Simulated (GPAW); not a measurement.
# Cs2SnBr6 (Fm-3m): dielectric function

Aim: the dielectric function of Cs2SnBr6 (Fm-3m), with and without local fields.

Calculated with GPAW 26.7.0; LDA and many-body steps on it, plane waves.

## Step 1: The starting structure

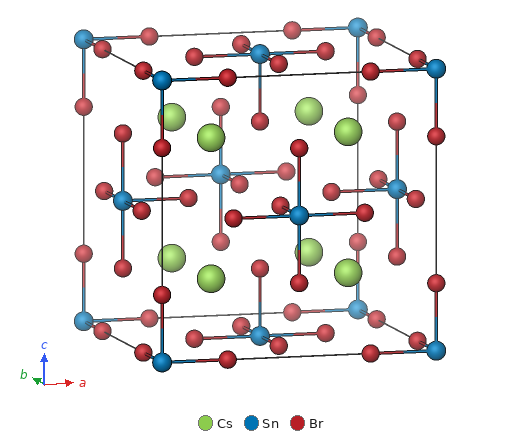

Start, viewed slightly off an axis; caesium green, tin blue, bromine red. This picture shows the conventional cell, with its axes. Some periodic images of atoms are drawn too.

Structure file:

```
Cs Sn Br
1.0
     0.00000    5.49314    5.49314
     5.49314    0.00000    5.49314
     5.49314    5.49314    0.00000
Cs Sn Br
2 1 6
Cartesian
  8.2397 8.2397 8.2397
  2.7466 2.7466 2.7466
  0.0000 0.0000 0.0000
  5.4931 5.4931 2.6296
  5.4931 5.4931 8.3567
  2.6296 5.4931 5.4931
  5.4931 2.6296 5.4931
  8.3567 5.4931 5.4931
  5.4931 8.3567 5.4931
```

The cell and positions are those that the Materials Project relaxed with its own functionals (PBE, PBE+U or r2SCAN), kept fixed. Spin-orbit coupling is left out unless a step names it.

## Step 2: Empty states on the mesh, 4×4×4 mesh, 440 bands

This step: GPAW 26.7.0; DFT, LDA, plane waves, PAW.

The sums over transitions need many empty states on a uniform mesh; this step solves for them.

Input file run.py:

```python
import json
import numpy as np
from gpaw.mpi import world
from gpaw import GPAW

calc = GPAW('gs.gpw').fixed_density(kpts={'size': (4, 4, 4), 'gamma': True},
    nbands=513,
    convergence={'bands': 440},
    txt='nscf.txt')
calc.write('full.gpw', mode='all')
res = {}
kpts = calc.get_ibz_k_points()
res['kpts'] = kpts
res['eigenvalues'] = [calc.get_eigenvalues(kpt=k) for k in range(len(kpts))]
res['n_electrons'] = calc.get_number_of_electrons()

if world.rank == 0:
    with open('result.json', 'w') as f:
        json.dump(res, f, default=lambda x: x.tolist())
```

Run with:

```console
$ mpirun -n 4 gpaw python run.py
```

Numbers of over 12 decimals in the logs are rounded to 6 here.

The program printed:

```text
Diagonalizing LCAO Hamiltonian
Converting LCAO to pw mode
convergence criteria:
- Maximum integral of absolute [eigenst]ate change: 4e-08 eV^2 / valence electron
maximum number of iterations: 100

SCF iterations
|iter     |     time |      energy | eigst |  dens |
|iter:   1|  |             | +4.22 |       |
|iter:   2|  |             | +3.06 |       |
|iter:   3|  |             | +1.95 |       |
[...]
|iter:  17|  |             | -7.02 |       |
|iter:  18|  |             | -7.38 |       |
|iter:  19|  |             | -7.42c|       |
SCF steps: 19
  __  _  _
 | _ |_)|_||  |
 |__||  | ||/\| - 26.7.0

Input parameters:
  mode=PW(ecut=450.000000),
  convergence={'bands': 440},
  gpts=array([40, 40, 40]),
  kpts=MonkhorstPack(size=(4, 4, 4), gamma=True),
  maxiter=100,
  nbands=513,
  occupations=Occupations(name='fermi-dirac', width=0.001, fixmagmom=False),
  parallel={},
  xc=XC(name='LDA')
# Writing to full.gpw (mode='all')
  [... matrices ...]

timing:  # [seconds]
  Total: 0.140  # ━━━━━━━━━━━━━━━━━━━━━━━━━━━━━━━━━━━━━━━━━━━━━━━━━━━━━━━━━━━
```

Run time: 2.9 min. Hardware: 4 MPI ranks of AMD EPYC 9R45, shared host; peak memory 2.3 GiB.

Numbers from this step:

```yaml
gap: 1.235 eV
k_of_the_valence_top: 0, 0, 0
k_of_the_conduction_bottom: 0, 0, 0
least_direct_gap: 1.235 eV
k_points_computed: 8
lowest_point_of_the_top_converged_band_above_the_valence_top: 62.2305 eV
```

On this mesh the gap is 1.235 eV.

## Step 3: RPA response

The response function is computed on a frequency grid, with local fields up to the given cutoff.

This step: linear response, RPA, on LDA, plane waves, PAW.

Input file run.py:

```python
import json
import numpy as np
from gpaw.mpi import world
from gpaw.response.df import DielectricFunction

df = DielectricFunction('full.gpw',
    ecut=50,
    nbands=440,
    eta=0.2,
    frequencies={'type': 'nonlinear', 'domega0': 0.05, 'omega2': 10.0},
    intraband=False,
    txt='df.txt')
res = {'optical': {}, 'eels': []}
for d in 'x':
    y0, y = df.get_dielectric_function(direction=d, xc='RPA', filename=None)
    res['optical'][d] = [y0.real, y0.imag, y.real, y.imag]
res['w'] = df.get_frequencies()
for q_c in [[0.25, 0, 0], [0.5, 0, 0], [0.75, 0, 0], [1.25, 0, 0]]:
    res['eels'].append(df.get_eels_spectrum(q_c=q_c, xc='RPA', filename=None))

if world.rank == 0:
    with open('result.json', 'w') as f:
        json.dump(res, f, default=lambda x: x.tolist())
```

Run with:

```console
$ mpirun -n 4 gpaw python run.py
```

The program printed:

```text
Using integrator: PointIntegrator
NonLinearFrequencyDescriptor(from 0.000 to 84.961 eV, 377 points)
Nonperiodic BCs:  [False False False]
Using integrator: PointIntegrator
NonLinearFrequencyDescriptor(from 0.000 to 84.961 eV, 377 points)
Nonperiodic BCs:  [False False False]

Calculating chi0 body with:
    Ground state adapter containing:
    Number of spins: 1
    Number of kpoints: 64
    Number of irreducible kpoints: 8
    Number of completely occupied states: 37
    Number of partially occupied states: 37
    Occupied states memory: 36.1328125 M / cpu

    Linear response parametrization:
    q_c: [0.0, 0.0, 0.0]
    Number of frequency points: 377
    Planewave cutoff: 50.0
    Number of bands: 440
    Number of planewaves: 283
    Broadening (eta): 0.2
    comm.size: 4
    kncomm.size: 4
    blockcomm.size: 1

    Memory estimate of potentially large arrays:
        chi0_wGG: 460.717056 M / cpu
Integrating chi0 body.

Symmetries of q_c:
    Direct symmetries (Uq -> q): 48
    Indirect symmetries (TUq -> q): 0
In total 48 allowed symmetries.

  [... matrices ...]
8 groups of equivalent kpoints. 87.5% reduction.

Integral kind: spectral function

Calculating chi0 optical extensions with:
    Ground state adapter containing:
    Number of spins: 1
    Number of kpoints: 64
    Number of irreducible kpoints: 8
    Number of completely occupied states: 37
    Number of partially occupied states: 37
    Occupied states memory: 36.1328125 M / cpu

    Linear response parametrization:
    Number of frequency points: 377
    Planewave cutoff: 50.0
    Number of bands: 440
    Number of planewaves: 283
    Broadening (eta): 0.2
Integrating chi0 head and wings.

Symmetries of q_c:
    Direct symmetries (Uq -> q): 48
    Indirect symmetries (TUq -> q): 0
In total 48 allowed symmetries.

  [... matrices ...]
8 groups of equivalent kpoints. 87.5% reduction.

Integral kind: spectral function wings

Calculating chi0 body with:
    Ground state adapter containing:
    Number of spins: 1
    Number of kpoints: 64
    Number of irreducible kpoints: 8
    Number of completely occupied states: 37
    Number of partially occupied states: 37
    Occupied states memory: 36.1328125 M / cpu

    Linear response parametrization:
    q_c: [0.25, 0.0, 0.0]
    Number of frequency points: 377
    Planewave cutoff: 50.0
    Number of bands: 440
    Number of planewaves: 274
    Broadening (eta): 0.2
    comm.size: 4
    kncomm.size: 4
    blockcomm.size: 1

    Memory estimate of potentially large arrays:
        chi0_wGG: 431.879456 M / cpu
Integrating chi0 body.

Symmetries of q_c:
    Direct symmetries (Uq -> q): 6
    Indirect symmetries (TUq -> q): 0
In total 6 allowed symmetries.

  [... matrices ...]
20 groups of equivalent kpoints. 68.75% reduction.

Integral kind: spectral function

[... 3 further calls ...]
```

Wall time 2.2 min (4 MPI ranks); peak memory 7.1 GiB.

This step gave:

```yaml
eps_at_zero_frequency: 3.352
the_same_without_local_fields: 4.192
```

The static value is 3.35.

The ε₂ has structure finer than the step of the table below, so its rows give means over 2 eV, whole bins alone (the curve runs from 0 to 39.8 eV). Peaks (eV: height): xx, no local fields 2.6: 1.01, 6.6: 5.06, 10.4: 3.27, 13.2: 2.68; xx, local fields 2.2: 0.716, 7.8: 3.82.

RPA, broadening 0.2 eV. The ε₂ by photon energy; means over each step:

```csv
photon energy (eV),"xx, no local fields","xx, local fields"
2,0.640,0.463
4,0.989,0.438
6,4.06,2.58
8,3.70,3.12
10,2.82,2.06
12,2.27,1.83
14,2.29,1.39
16,1.01,1.17
18,0.585,0.735
20,0.412,0.473
22,0.325,0.422
24,0.212,0.365
26,0.198,0.336
28,0.130,0.274
30,0.0844,0.222
32,0.0681,0.171
34,0.0544,0.144
36,0.0441,0.112
38,0.0362,0.0863
```

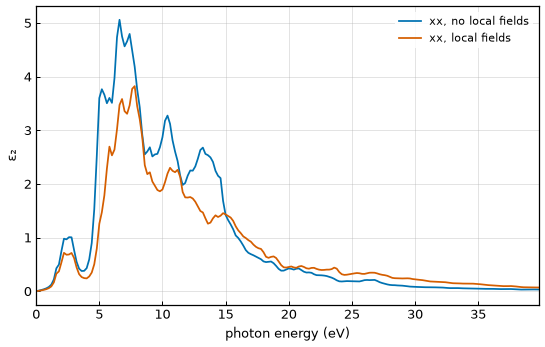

ε₂, plotted against photon energy.

Optical limit, local fields. Loss function, xx against energy loss; read off at these points:

```csv
energy loss (eV),"loss function, xx"
0.00,0
2.50,0.0588
5.00,0.0548
7.50,0.191
10.00,0.355
12.50,0.537
15.00,0.637
17.50,1.12
18.20,1.33
19.40,1.43
20.00,1.07
22.50,0.831
23.80,0.924
25.00,0.632
27.50,0.655
30.00,0.472
32.50,0.334
35.00,0.256
37.50,0.170
```

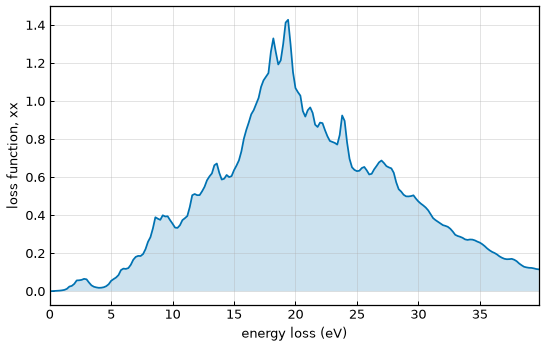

Loss function, xx, plotted against energy loss.

RPA, local fields; q along the first reciprocal vector. -Im 1/eps(q) against energy loss; read off at these points:

```csv
energy loss (eV),q = 0.248 1/A,q = 0.495 1/A,q = 0.743 1/A,q = 1.238 1/A
0.00,0,0,0,0
2.50,0.0523,0.0251,0.00774,0.00547
5.00,0.0358,0.0275,0.0243,0.0135
7.50,0.182,0.192,0.153,0.0701
10.00,0.329,0.302,0.234,0.127
12.50,0.517,0.486,0.379,0.235
15.00,0.608,0.548,0.474,0.267
17.50,1.05,0.868,0.676,0.354
18.20,1.23,0.980,0.701,0.348
19.40,1.41,1.18,0.900,0.443
20.00,1.03,0.957,0.831,0.470
22.50,0.835,0.869,0.887,0.654
23.80,0.944,0.995,1.03,0.796
25.00,0.669,0.767,0.852,0.810
27.20,0.706,0.773,0.853,0.865
27.50,0.672,0.732,0.816,0.847
30.00,0.473,0.498,0.531,0.675
32.50,0.310,0.296,0.306,0.425
35.00,0.239,0.239,0.246,0.337
37.50,0.159,0.161,0.166,0.231
```

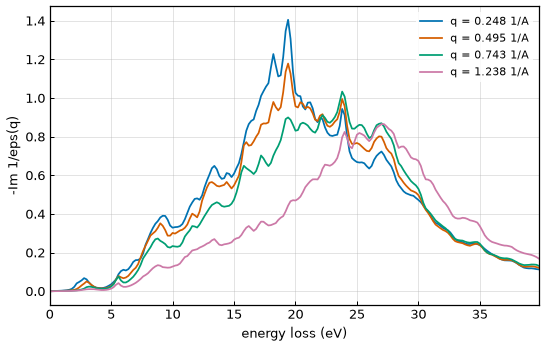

-Im 1/eps(q) against energy loss.

## Step 4: ALDA response

This step: linear response, ALDA, on LDA, plane waves, PAW.

Changes to run.py since step 3:

```diff
@@ -14,7 +14,7 @@
 for d in 'x':
-    y0, y = df.get_dielectric_function(direction=d, xc='RPA', filename=None)
+    y0, y = df.get_dielectric_function(direction=d, xc='ALDA', filename=None)
     res['optical'][d] = [y0.real, y0.imag, y.real, y.imag]
 res['w'] = df.get_frequencies()
-for q_c in [[0.25, 0, 0], [0.5, 0, 0], [0.75, 0, 0], [1.25, 0, 0]]:
-    res['eels'].append(df.get_eels_spectrum(q_c=q_c, xc='RPA', filename=None))
+for q_c in [[0.75, 0, 0]]:
+    res['eels'].append(df.get_eels_spectrum(q_c=q_c, xc='ALDA', filename=None))
```

Run with:

```console
$ mpirun -n 4 gpaw python run.py
```

The program printed:

```text
Using integrator: PointIntegrator
NonLinearFrequencyDescriptor(from 0.000 to 84.961 eV, 377 points)
Nonperiodic BCs:  [False False False]
Using integrator: PointIntegrator
NonLinearFrequencyDescriptor(from 0.000 to 84.961 eV, 377 points)
Nonperiodic BCs:  [False False False]

Calculating chi0 body with:
    Ground state adapter containing:
    Number of spins: 1
    Number of kpoints: 64
    Number of irreducible kpoints: 8
    Number of completely occupied states: 37
    Number of partially occupied states: 37
    Occupied states memory: 36.1328125 M / cpu

    Linear response parametrization:
    q_c: [0.0, 0.0, 0.0]
    Number of frequency points: 377
    Planewave cutoff: 50.0
    Number of bands: 440
    Number of planewaves: 283
    Broadening (eta): 0.2
    comm.size: 4
    kncomm.size: 4
    blockcomm.size: 1

    Memory estimate of potentially large arrays:
        chi0_wGG: 460.717056 M / cpu
Integrating chi0 body.

Symmetries of q_c:
    Direct symmetries (Uq -> q): 48
    Indirect symmetries (TUq -> q): 0
In total 48 allowed symmetries.

  [... matrices ...]
8 groups of equivalent kpoints. 87.5% reduction.

Integral kind: spectral function

Calculating chi0 optical extensions with:
    Ground state adapter containing:
    Number of spins: 1
    Number of kpoints: 64
    Number of irreducible kpoints: 8
    Number of completely occupied states: 37
    Number of partially occupied states: 37
    Occupied states memory: 36.1328125 M / cpu

    Linear response parametrization:
    Number of frequency points: 377
    Planewave cutoff: 50.0
    Number of bands: 440
    Number of planewaves: 283
    Broadening (eta): 0.2
Integrating chi0 head and wings.

Symmetries of q_c:
    Direct symmetries (Uq -> q): 48
    Indirect symmetries (TUq -> q): 0
[...]
RSHE of atom 1
      (l,m)   max weight  avg weight  included
[...]
In total: 1.000000 of the surface norm square is covered on average
      In total: 1.000000 of the surface norm square could be covered on average

    RSHE of atom 2
      (l,m)   max weight  avg weight  included
[...]
[... further lines of this kind ...]
      In total: 1.000000 of the surface norm square is covered on average
      In total: 1.000000 of the surface norm square could be covered on average

[...]
(4,-2)  0.00000000  0.00000000  yes
      (4,-1)  0.00000000  0.00000000  yes
[...]
[... further lines of this kind ...]
[...]
[... matrices ...]

Calculating chi0 body with:
    Ground state adapter containing:
    Number of spins: 1
    Number of kpoints: 64
    Number of irreducible kpoints: 8
    Number of completely occupied states: 37
    Number of partially occupied states: 37
    Occupied states memory: 36.1328125 M / cpu

    Linear response parametrization:
    q_c: [0.75, 0.0, 0.0]
    Number of frequency points: 377
    Planewave cutoff: 50.0
    Number of bands: 440
    Number of planewaves: 274
    Broadening (eta): 0.2
    comm.size: 4
    kncomm.size: 4
    blockcomm.size: 1

    Memory estimate of potentially large arrays:
        chi0_wGG: 431.879456 M / cpu
Integrating chi0 body.

Symmetries of q_c:
    Direct symmetries (Uq -> q): 6
    Indirect symmetries (TUq -> q): 0
In total 6 allowed symmetries.

  [... matrices ...]
20 groups of equivalent kpoints. 68.75% reduction.

Integral kind: spectral function

Calculating ALDA kernel
Calculating f(G)
    Calculating PAW corrections

[...]
RSHE of atom 7
      (l,m)   max weight  avg weight  included
      In total: 1.000000 of the surface norm square is covered on average
      In total: 1.000000 of the surface norm square could be covered on average

    RSHE of atom 8
      (l,m)   max weight  avg weight  included
      In total: 1.000000 of the surface norm square is covered on average
      In total: 1.000000 of the surface norm square could be covered on average
```

It took 73 s on 4 MPI ranks; peak memory 7.1 GiB.

This step gave:

```
ε at zero frequency           : 3.565
the same without local fields : 4.192
```

The static value is 3.56.

## Step 5: RPA response, fewer bands (4×4×4 mesh, 42 bands, screening to 50 eV, broadening 0.2 eV)

This step: linear response, RPA, on LDA, plane waves, PAW.

Changes to run.py since step 4:

```diff
@@ -7,3 +7,3 @@
     ecut=50,
-    nbands=440,
+    nbands=42,
     eta=0.2,
@@ -14,7 +14,7 @@
 for d in 'x':
-    y0, y = df.get_dielectric_function(direction=d, xc='ALDA', filename=None)
+    y0, y = df.get_dielectric_function(direction=d, xc='RPA', filename=None)
     res['optical'][d] = [y0.real, y0.imag, y.real, y.imag]
 res['w'] = df.get_frequencies()
-for q_c in [[0.75, 0, 0]]:
-    res['eels'].append(df.get_eels_spectrum(q_c=q_c, xc='ALDA', filename=None))
+for q_c in []:
+    res['eels'].append(df.get_eels_spectrum(q_c=q_c, xc='RPA', filename=None))
```

Run with:

```console
$ mpirun -n 4 gpaw python run.py
```

The program printed:

```text
Using integrator: PointIntegrator
NonLinearFrequencyDescriptor(from 0.000 to 27.702 eV, 259 points)
Nonperiodic BCs:  [False False False]
Using integrator: PointIntegrator
NonLinearFrequencyDescriptor(from 0.000 to 27.702 eV, 259 points)
Nonperiodic BCs:  [False False False]

Calculating chi0 body with:
    Ground state adapter containing:
    Number of spins: 1
    Number of kpoints: 64
    Number of irreducible kpoints: 8
    Number of completely occupied states: 37
    Number of partially occupied states: 37
    Occupied states memory: 36.1328125 M / cpu

    Linear response parametrization:
    q_c: [0.0, 0.0, 0.0]
    Number of frequency points: 259
    Planewave cutoff: 50.0
    Number of bands: 42
    Number of planewaves: 283
    Broadening (eta): 0.2
    comm.size: 4
    kncomm.size: 4
    blockcomm.size: 1

    Memory estimate of potentially large arrays:
        chi0_wGG: 316.513840 M / cpu
Integrating chi0 body.

Symmetries of q_c:
    Direct symmetries (Uq -> q): 48
    Indirect symmetries (TUq -> q): 0
In total 48 allowed symmetries.

  [... matrices ...]
8 groups of equivalent kpoints. 87.5% reduction.

Integral kind: spectral function

Calculating chi0 optical extensions with:
    Ground state adapter containing:
    Number of spins: 1
    Number of kpoints: 64
    Number of irreducible kpoints: 8
    Number of completely occupied states: 37
    Number of partially occupied states: 37
    Occupied states memory: 36.1328125 M / cpu

    Linear response parametrization:
    Number of frequency points: 259
    Planewave cutoff: 50.0
    Number of bands: 42
    Number of planewaves: 283
    Broadening (eta): 0.2
Integrating chi0 head and wings.

Symmetries of q_c:
    Direct symmetries (Uq -> q): 48
    Indirect symmetries (TUq -> q): 0
In total 48 allowed symmetries.

  [... matrices ...]
8 groups of equivalent kpoints. 87.5% reduction.

Integral kind: spectral function wings
```

Wall time 9.7 s (4 MPI ranks); peak memory 3.9 GiB; 32 s of CPU time.

This step gave:

- ε at zero frequency: 2.183
- the same without local fields: 2.597

## Step 6: RPA response, scissors (4×4×4 mesh, 440 bands, screening to 50 eV, broadening 0.2 eV)

Changes to run.py since step 5:

```diff
@@ -7,3 +7,3 @@
     ecut=50,
-    nbands=42,
+    nbands=440,
     eta=0.2,
@@ -11,2 +11,3 @@
     intraband=False,
+    eshift=1.0,
     txt='df.txt')
```

Run with:

```console
$ mpirun -n 4 gpaw python run.py
```

The program printed:

```text
Using integrator: PointIntegrator
NonLinearFrequencyDescriptor(from 0.000 to 84.961 eV, 377 points)
Nonperiodic BCs:  [False False False]
Using integrator: PointIntegrator
NonLinearFrequencyDescriptor(from 0.000 to 84.961 eV, 377 points)
Nonperiodic BCs:  [False False False]

Calculating chi0 body with:
    Ground state adapter containing:
    Number of spins: 1
    Number of kpoints: 64
    Number of irreducible kpoints: 8
    Number of completely occupied states: 37
    Number of partially occupied states: 37
    Occupied states memory: 36.1328125 M / cpu

[...]
Ground state adapter containing:
    Number of spins: 1
    Number of kpoints: 64
    Number of irreducible kpoints: 8
    Number of completely occupied states: 37
    Number of partially occupied states: 37
    Occupied states memory: 36.1328125 M / cpu

    Linear response parametrization:
    Number of frequency points: 377
    Planewave cutoff: 50.0
    Number of bands: 440
    Number of planewaves: 283
    Broadening (eta): 0.2
Integrating chi0 head and wings.

Symmetries of q_c:
    Direct symmetries (Uq -> q): 48
    Indirect symmetries (TUq -> q): 0
In total 48 allowed symmetries.

  [... matrices ...]
8 groups of equivalent kpoints. 87.5% reduction.

Integral kind: spectral function wings
```

Run time: 30 s. Hardware: 4 MPI ranks; peak memory 7.1 GiB; 2 min of CPU time.

Numbers from this step:

| Item | Value |
| --- | --- |
| ε at zero frequency | 3.067 |
| the same without local fields | 3.752 |

The static value is 3.07.

## Step 7: RPA response, more bands than the file holds (4×4×4 mesh, 1320 bands, screening to 30 eV, broadening 0.2 eV)

Changes to run.py since step 6:

```diff
@@ -6,4 +6,4 @@
 df = DielectricFunction('full.gpw',
-    ecut=50,
-    nbands=440,
+    ecut=30,
+    nbands=1320,
     eta=0.2,
@@ -11,3 +11,2 @@
     intraband=False,
-    eshift=1.0,
     txt='df.txt')
```

Run with:

```console
$ mpirun -n 4 gpaw python run.py
```

The program printed:

```text

--- the script ended with ---
AssertionError: (1320, 513)
```

The job ended after 13 s (4 MPI ranks; peak memory 0.76 GiB).

The run stopped with an error after 13 s.

The fault put into this input: more bands than the file holds.

## Step 8: The runs together

Times are wall times on 4 MPI ranks of AMD EPYC 9R45, shared host, good to a factor of about two.

```csv
run,ε(0),without local fields,time
RPA response,3.35,4.19,2.2 min
ALDA response,3.56,4.19,73 s
"RPA response, fewer bands (4×4×4 mesh, 42 bands, screening to 50 eV, broadening 0.2 eV)",2.18,2.60,9.7 s
"RPA response, scissors (4×4×4 mesh, 440 bands, screening to 50 eV, broadening 0.2 eV)",3.07,3.75,30 s
```

## Step 9: What came out

| Quantity | Value |
| --- | --- |
| RPA response | ε(0) 3.35 |
| ALDA response | ε(0) 3.56 |
| RPA response, fewer bands (4×4×4 mesh, 42 bands, screening to 50 eV, broadening 0.2 eV) | ε(0) 2.18 |
| RPA response, scissors (4×4×4 mesh, 440 bands, screening to 50 eV, broadening 0.2 eV) | ε(0) 3.07 |

In words: In the optical limit the electronic ε(0) is 3.35, against 4.19 without local fields. ALDA response: ε(0) = 3.56. RPA response, fewer bands (4×4×4 mesh, 42 bands, screening to 50 eV, broadening 0.2 eV): ε(0) = 2.18. RPA response, scissors (4×4×4 mesh, 440 bands, screening to 50 eV, broadening 0.2 eV): ε(0) = 3.07. ε(0) converges slowly with a Γ-centred mesh, and this one is not shown settled. Unless a shift is named, the levels are those of the density functional, and only a kernel with a long-range part can bind an exciton.

[Paths, hosts, dates, memory and timing lines, banners, echoed tables and standing remarks are left out of the program output.]

[Logs are printed without paths, hosts, clocks, repeated set-up lines and the standing remarks that a program may print on its own settings, such as how far it seeks lower states.]

[Runs of the session that timed out or met a known fault of the program may be left out.]

[Hosts, paths, dates, database ids (printed as entryN), source tags and the programs' standing remarks are cut or masked in the printed files.]
